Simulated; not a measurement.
# V_O (+2) in a 72-atom cell of SiO2 (P3_121), part 2 of 2

Aim: the structure, spin and electronic states of V_O in SiO2 (P3_121) with charge +2. The model is a cell of 72 host atoms with 1 O taken out.

Plane-wave PAW DFT, r2SCAN; relaxation and single points of a defect supercell at fixed charge in a uniform background.

So far: The structure; Geometry, r2SCAN.

## 2. Geometry, r2SCAN (continued)

Level of this step: plane-wave PAW DFT, r2SCAN; relaxation of all atoms of a defect supercell at fixed charge in a uniform background; PAW set soft_1.

The steps of the relaxation:

| step | energy less that of the first step (eV) | largest force component (eV/Å) |
| --- | --- | --- |
| 1 | 0.0000 | 3.5992 |
| 2 | -2.0618 | 2.7049 |
| 3 | -4.7114 | 2.7612 |
| 4 | -5.8721 | 1.3018 |
| 5 | -6.2761 | 0.6216 |
| 6 | -6.5097 | 0.4094 |
| 7 | -6.7361 | 0.5582 |
| 8 | -6.9993 | 0.7696 |
| 9 | -7.0309 | 1.4046 |
| 10 | -7.2086 | 0.1585 |
| 11 | -7.2247 | 0.0915 |
| 12 | -7.2258 | 0.0154 |
| 13 | -7.2258 | 0.0154 |

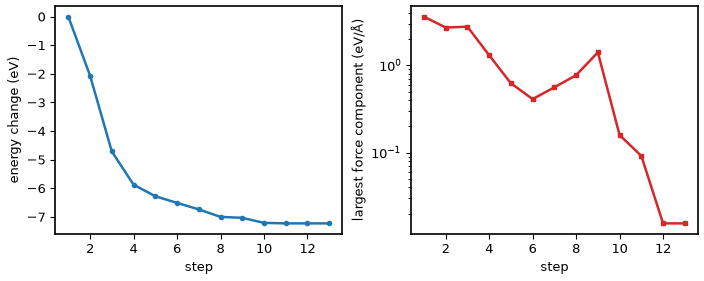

Energy and largest force along the relaxation.

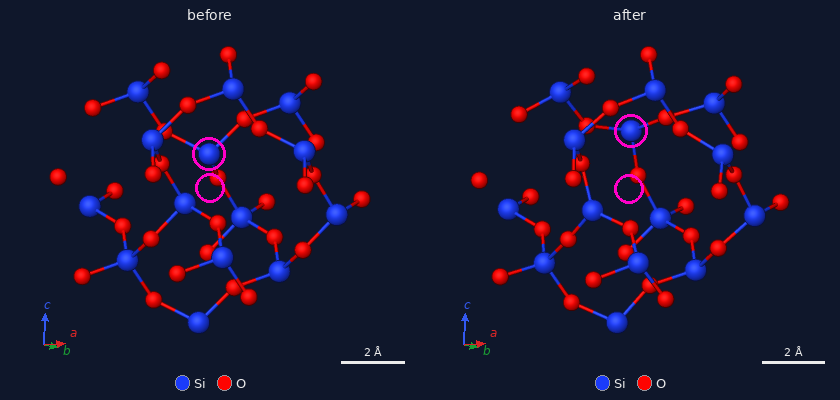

Before and after: the atoms that start within 5 Å of the centre. Si29, which moves most, is ringed if it is among them. A ring with no atom in it marks the empty centre. Bonds to atoms that aren't drawn are left out.

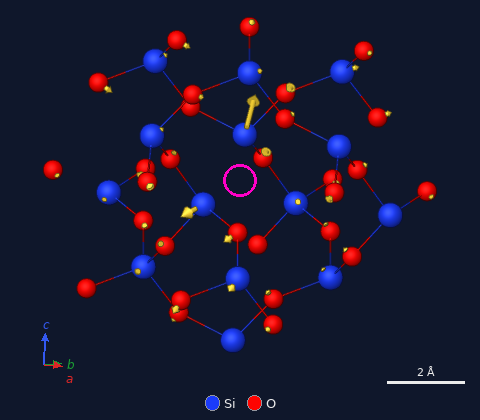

Displacements in the relaxation from the typed sites near the centre, scaled, the mean shift taken out; the longest in the cell stands for 1.35 Å. A ring marks the centre wherever it is empty. Bonds to atoms that aren't drawn are left out.

The atoms that moved most (Å, from the sites as typed, ahead of the random displacement, the mean shift of all atoms taken out):

| atom | dx | dy | dz | length |
| --- | --- | --- | --- | --- |
| Si29 | -0.774 | 0.671 | 0.884 | 1.353 |
| Si10 | 0.115 | -0.542 | -0.245 | 0.606 |
| O30 | 0.285 | -0.173 | -0.302 | 0.450 |
| O14 | -0.205 | 0.276 | 0.270 | 0.437 |
| O22 | -0.228 | -0.154 | -0.231 | 0.360 |
| O34 | -0.179 | 0.253 | 0.142 | 0.341 |
| O33 | -0.221 | 0.211 | 0.144 | 0.337 |
| O9 | 0.006 | -0.246 | -0.157 | 0.292 |

The largest force component ends at 0.0154 eV/Å, within the tolerance of 0.02 eV/Å. The energy fell by 7.23 eV, counted from the randomly displaced start.

The atoms nearest to the centre after the run:

| atom | distance (Å) |
| --- | --- |
| Si10 | 2.218 |
| O15 | 2.570 |
| O4 | 2.665 |
| O9 | 2.825 |
| O34 | 2.888 |
| O14 | 2.947 |
| O33 | 2.949 |
| Si29 | 2.961 |

Among the atoms that came to bonding distance: Si29–O30 1.82 Å (from 3.62).

## 3. Levels and charges at this geometry

Defect states can disperse in a cell of this size, so the energy is taken again at a 2×2×2 shifted mesh, on the relaxed structure. This run also reports how far each state near the gap is spread.

The sampling is now a 2×2×2 shifted mesh.

File qp2.point/input.yaml:

```yaml
crystal:
  checkpoint: "../qp2.relax.run"
  host: checkpoint
total_charge: 2
basis:
  ecutwfc: 500
  xc_grid: 2
hamiltonian:
  xc: r2scan
  pseudopotentials: { kind: paw, paw: { folder: soft_1 } }
kpoints:
  mp_grid: { grid: [2, 2, 2], shift: [0.5, 0.5, 0.5] }
scf:
  occupations: { method: fermi_dirac, width: 0.01 }
  max_iter: 80
output:
  forces: true
  eigenvalues: true
  charged_corrections:
    epsilon: [2.49, 2.49, 2.52]
    static_epsilon: [4.64, 4.64, 4.86]
    defect_position: [0.293394, 0.427913, 0.558959]
  eigenstates: { localisation: true }
  populations: true
  band_densities: [{ bands: [v1, v1] }, { bands: [c1, c1] }]
  write_density: true
  write_potential: true
  volumetric_format: npy
  elf: true
checkpoint:
  read: "../qp2.relax.run"
  write: "../qp2.point.run"
  compress: false
  write_wavefunctions: false
  write_every: 100000
```

On the command line:

```sh
$ dft run input.yaml --threads 8 --pin off --max-ram 22609MiB --backend cpu --events-out ev --progress --plain --runs-dir out
```

Numbers of over 12 decimals in the logs are rounded to 6 here.

Log:

```text
[...]
crystal.checkpoint: the structure is that of <dir>, a `relax` run, at its step 13: its result, under r2scan at a charge of 2 e; 71 atoms read, 0 with a starting moment; crystal.structure_sha256 for this input is
[...]
Crystal: 71 atoms, lattice volume = 908.797 Å³
Basis set: ecut = 500 eV, 23025 PW (Γ), exchange–correlation on 144×144×160 points (8 copies of the dense FFT grid, shifted against one another)
Bands: 259, of which v1, the nominal top of the filled ones, is band 188 counted from 1 (187 counted from 0)
Symmetry: 1 space group operations
[...]
k-points: 4 of 8 (time reversal used)
[...]
SCF iter   4: F=-42159.299529 eV  HF=-42159.299529 eV  |F-HF|=1.19e-8  |Δ(HF+E_count)|=   9.03e-8  Δρ=1.77e-6  dr2=2.88e-8  dr2_τ=1.16e-9  ethr=2.66e-11  ⟨swp⟩=11.2  Hψ=8542  notcnv=0
SCF 1 converged in 4 iterations: F = -42159.299529 eV  dr2 = 2.88e-8
[...]
SCF converged after 4 iterations
Free energy (F): -42159.299529 eV
[...]
Internal energy: -42159.299529 eV  (E = F + TS)
E sigma→0 (E₀):  -42159.299529 eV
Fermi energy:    4.779439 eV
[...]
--- Forces (eV/Å), atoms counted from 1 ---
  atom   1  Si    -0.00170232    -0.00148110    -0.00233826
  atom   2  Si    -0.00692025     0.00344902    -0.00701581
  [... 1 atom left out ...]
  atom   4  O      0.01824172    -0.00101805     0.01687719
  [... 4 atoms left out ...]
  atom   9  O     -0.00275116    -0.00075397    -0.00105873
  atom  10  Si    -0.01521651    -0.00023529    -0.01582345
  [... 3 atoms left out ...]
  atom  14  O     -0.00702609     0.00707428     0.00086767
  atom  15  O     -0.00194188    -0.00098962    -0.00011525
  [... 9 atoms left out ...]
  atom  25  O      0.00298012    -0.00136674    -0.00214088
  atom  26  O      0.00539243    -0.00136562    -0.00309109
  [... 2 atoms left out ...]
  atom  29  Si     0.00513290     0.00027315    -0.00299450
  [... 3 atoms left out ...]
  atom  33  O     -0.00165545    -0.00416909     0.00319739
  atom  34  O     -0.00010783    -0.00220940    -0.00217131
  [... 37 atoms left out ...]
  max |Σ_I F_I| component: 2.61e-3 eV/Å
[...]
F Makov-Payne    = n/a  (the rows are of the electrons' constant alone; dft place-levels tells what screens the charge)
[...]
--- Band table (eV) ---
[...]
[... further k-points left out ...]
--- Löwdin populations: 71 sites ---
  site symbol       q [e]
     0     Si      2.1868
     1     Si      2.1695
  [... 1 atom left out ...]
     3      O      6.7374
  [... 4 atoms left out ...]
     8      O      6.7381
     9     Si      2.1161
  [... 3 atoms left out ...]
    13      O      6.7662
    14      O      6.7222
  [... 9 atoms left out ...]
    24      O      6.7870
    25      O      6.7788
  [... 2 atoms left out ...]
    28     Si      2.1991
  [... 3 atoms left out ...]
    32      O      6.7766
    33      O      6.7656
  [... 37 atoms left out ...]
  spilling = 0.013669 (of n_electrons = 376.000000)
--- Band densities, each state counted as filled ---
  window                                       electrons  max residual (eV)  cut levels
  bands: [v1, v1]                               2.000000             3.2e-9           0
  bands: [c1, c1]                               2.000000             7.1e-5           0
```

The job ended after 75 s (8 threads of Arm Neoverse V2, shared host; peak memory 5.3 GiB).

In the SCF lines HF is the Harris–Foulkes energy and dr2 the Hartree energy of the density residual, in eV; the loop may stop once dr2 is under the threshold and the program's other checks hold. Hψ counts applications of the Hamiltonian.

Under r2SCAN at a 2×2×2 shifted mesh the largest force component on this structure is 0.02 eV/Å.

States next to the filling edge at the first k-point, on the run's own zero (eigenstates.tsv). The participation number counts the atoms that a state is spread over, of 71; bands count from 0.

| spin | band | energy (eV) | occupation | participation | largest share on | share |
| --- | --- | --- | --- | --- | --- | --- |
| both | 182 | 1.789 | 2.00 | 23.7 | O17 | 0.10 |
| both | 183 | 1.866 | 2.00 | 28.3 | O43 | 0.06 |
| both | 184 | 1.913 | 2.00 | 22.7 | O51 | 0.10 |
| both | 185 | 1.950 | 2.00 | 27.5 | O57 | 0.07 |
| both | 186 | 2.008 | 2.00 | 23.9 | O40 | 0.08 |
| both | 187 | 2.027 | 2.00 | 19.5 | O42 | 0.10 |
| both | 188 | 7.579 | 0.00 | 4.7 | Si10 | 0.42 |
| both | 189 | 8.208 | 0.00 | 3.5 | Si10 | 0.50 |
| both | 190 | 9.072 | 0.00 | 23.4 | O30 | 0.12 |
| both | 191 | 9.852 | 0.00 | 57.1 | O30 | 0.03 |
| both | 192 | 10.179 | 0.00 | 53.3 | O25 | 0.04 |

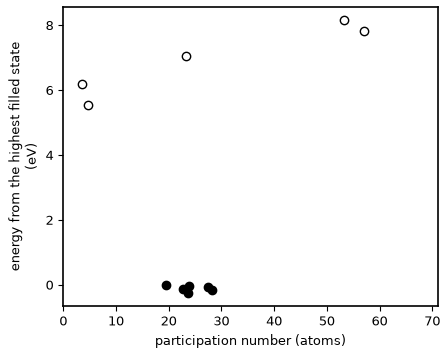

States next to the filling edge at the first k-point: energy against spread. Filled marks are occupied, open marks empty.

Under r2SCAN at the first k-point of a 2×2×2 shifted mesh, the highest filled state is spread over 20 of 71 atoms, and the lowest empty one, 5.55 eV above it, is spread over 5 of 71 atoms.

Löwdin populations of the atoms near the centre, and their excess over far atoms of the same element, which can also hold differences between inequivalent host sites (the log counts sites from 0):

| atom | distance from the centre (Å) | electrons | excess |
| --- | --- | --- | --- |
| Si10 | 2.22 | 2.116 | -0.073 |
| O15 | 2.57 | 6.722 | -0.058 |
| O4 | 2.67 | 6.737 | -0.042 |
| O9 | 2.82 | 6.738 | -0.042 |
| O34 | 2.89 | 6.766 | -0.014 |
| O14 | 2.95 | 6.766 | -0.014 |
| O33 | 2.95 | 6.777 | -0.003 |
| Si29 | 2.96 | 2.199 | 0.010 |

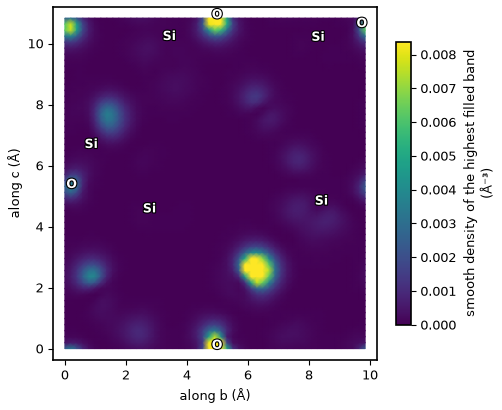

Smooth density of the highest filled band in the bc plane at fractional x = 0.293, through the centre, with atoms of Si and O within 0.45 Å of it.

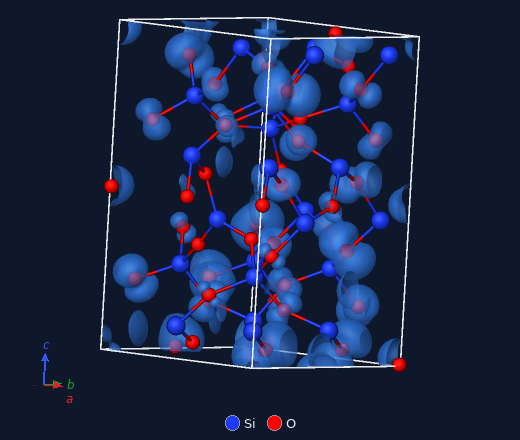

Surface of smooth density of the highest filled band = 0.01 Å⁻³, which holds about 70 % of the integral of its size. Bonds to atoms that aren't drawn are left out.

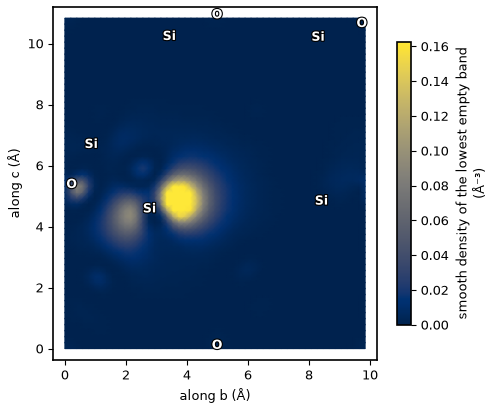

Smooth density of the lowest empty band in the bc plane at fractional x = 0.293, through the centre, with atoms of Si and O within 0.45 Å of it.

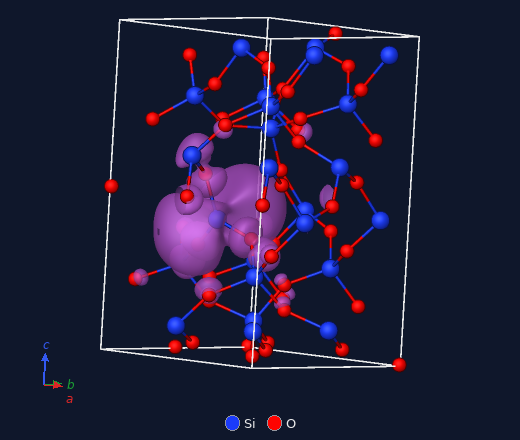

Surface of smooth density of the lowest empty band = 0.013 Å⁻³, which holds about 70 % of the integral of its size. Bonds to atoms that aren't drawn are left out.

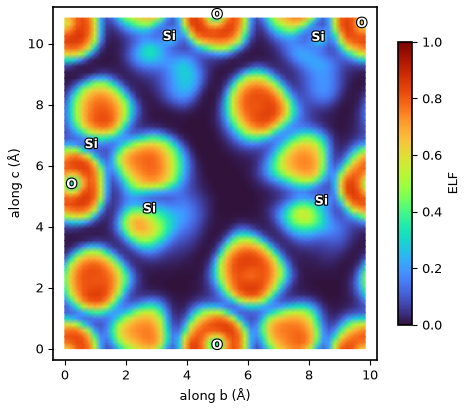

ELF in the bc plane at fractional x = 0.293, through the centre, with atoms of Si and O within 0.45 Å of it. It is the smooth field of the valence electrons, not physical close to the nuclei.

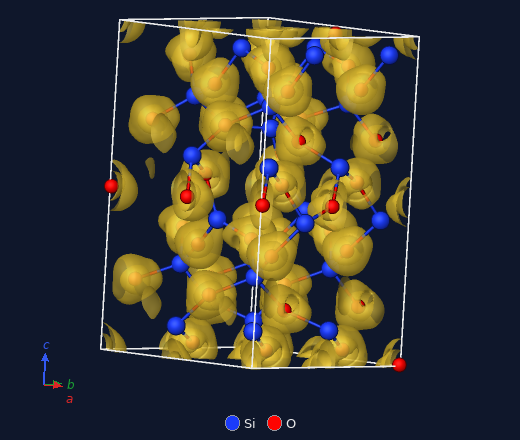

Surface of ELF = 0.79. Bonds to atoms that aren't drawn are left out.

From the caveats of place-levels on the r2SCAN run of this state at a 2×2×2 shifted mesh, each cut to its opening words:

- charge +2: it parts from the run at its places by a charge that spreads by about 2.1 Å along one vector (1.5 Å or more is wide), by its potential at epsilon [2.49, 2.49, [...]
- charge +2: its alignment with the host at atomic sites is doubtful: a part of the defect, Si at [0.1949, 0.5782, 0.7482], stands 2.96 Å off the defect's place or the [...]
- charge +2: its alignment with the host at atomic sites is doubtful: the mean over the far sites moves by +0.1194 eV from their farther parts to their nearer, more than [...]
- charge +2: the far atoms show a dipole or second moment of the defect's charge, for which the correction takes or leaves out 0.728 eV: further moments aren't read, and [...]

## 4. Summary of results

```yaml
charge: +2
total_moment: none, the run has no spin polarisation
energy_gained_in_the_first_finished_relaxation_of_this_state_as_set_up: 7.23 eV, from the randomly displaced start
largest_displacement_from_the_ideal_sites: 1.35 Å
atoms_nearest_to_the_centre: Si 2.22, O 2.57, O 2.67, O 2.82, O 2.89, O 2.95, O 2.95, Si 2.96 Å
highest_filled_state_at_the_first_k_point: spread over 20 of 71 atoms
lowest_empty_state_at_the_first_k_point: 5.55 eV above it, spread over 5 of 71 atoms
```

At charge +2 the cell relaxes by 7.23 eV from its start (a figure that depends in part on that start) in its first finished relaxation; after the last one (r2SCAN) atoms stand up to 1.35 Å from the ideal sites; at the first k-point the highest filled state is spread over 20 of 71 atoms and the lowest empty one lies 5.55 eV above it. place-levels (r2SCAN) holds charge +2 at 0 μB, and puts (+2/+1) at 2.74 eV (no change of the lowest state) above the valence top, with a gap of 6.60 eV. The energy fell by 7.226 eV from the randomly displaced start; against the sites as typed, Si29 ends farthest off, by 1.35 Å, once the mean shift is taken out. Atoms in the farther half of the cell moved by 0.11 Å (median): the host may distort by itself, the coarse k-points may move its atoms, or the cell is too small for the defect's strain, so these moves and energies may not be those of an isolated defect. Against a neutral run at the same places, place-levels reads the difference in charge as wide (2.13 Å where it is widest against the cell, wide from 1.48 Å); the carrier so read can be that of either run. Limits: r2SCAN makes the gap too small and tends to spread out bound carriers.

[Logs are printed without paths, hosts, clocks, repeated set-up lines and the standing remarks that a program may print on its own settings, such as how far it seeks lower states.]

[Hosts, paths, dates, database ids (printed as entryN), source tags and the programs' standing remarks are cut or masked in the printed files.]

[A defect's name tells the site on which it was built; relaxed atoms can leave that site.]

[For some hosts the program warned that the k-mesh of the response run may be too coarse for force constants and the static dielectric constant; such warnings are not shown here.]
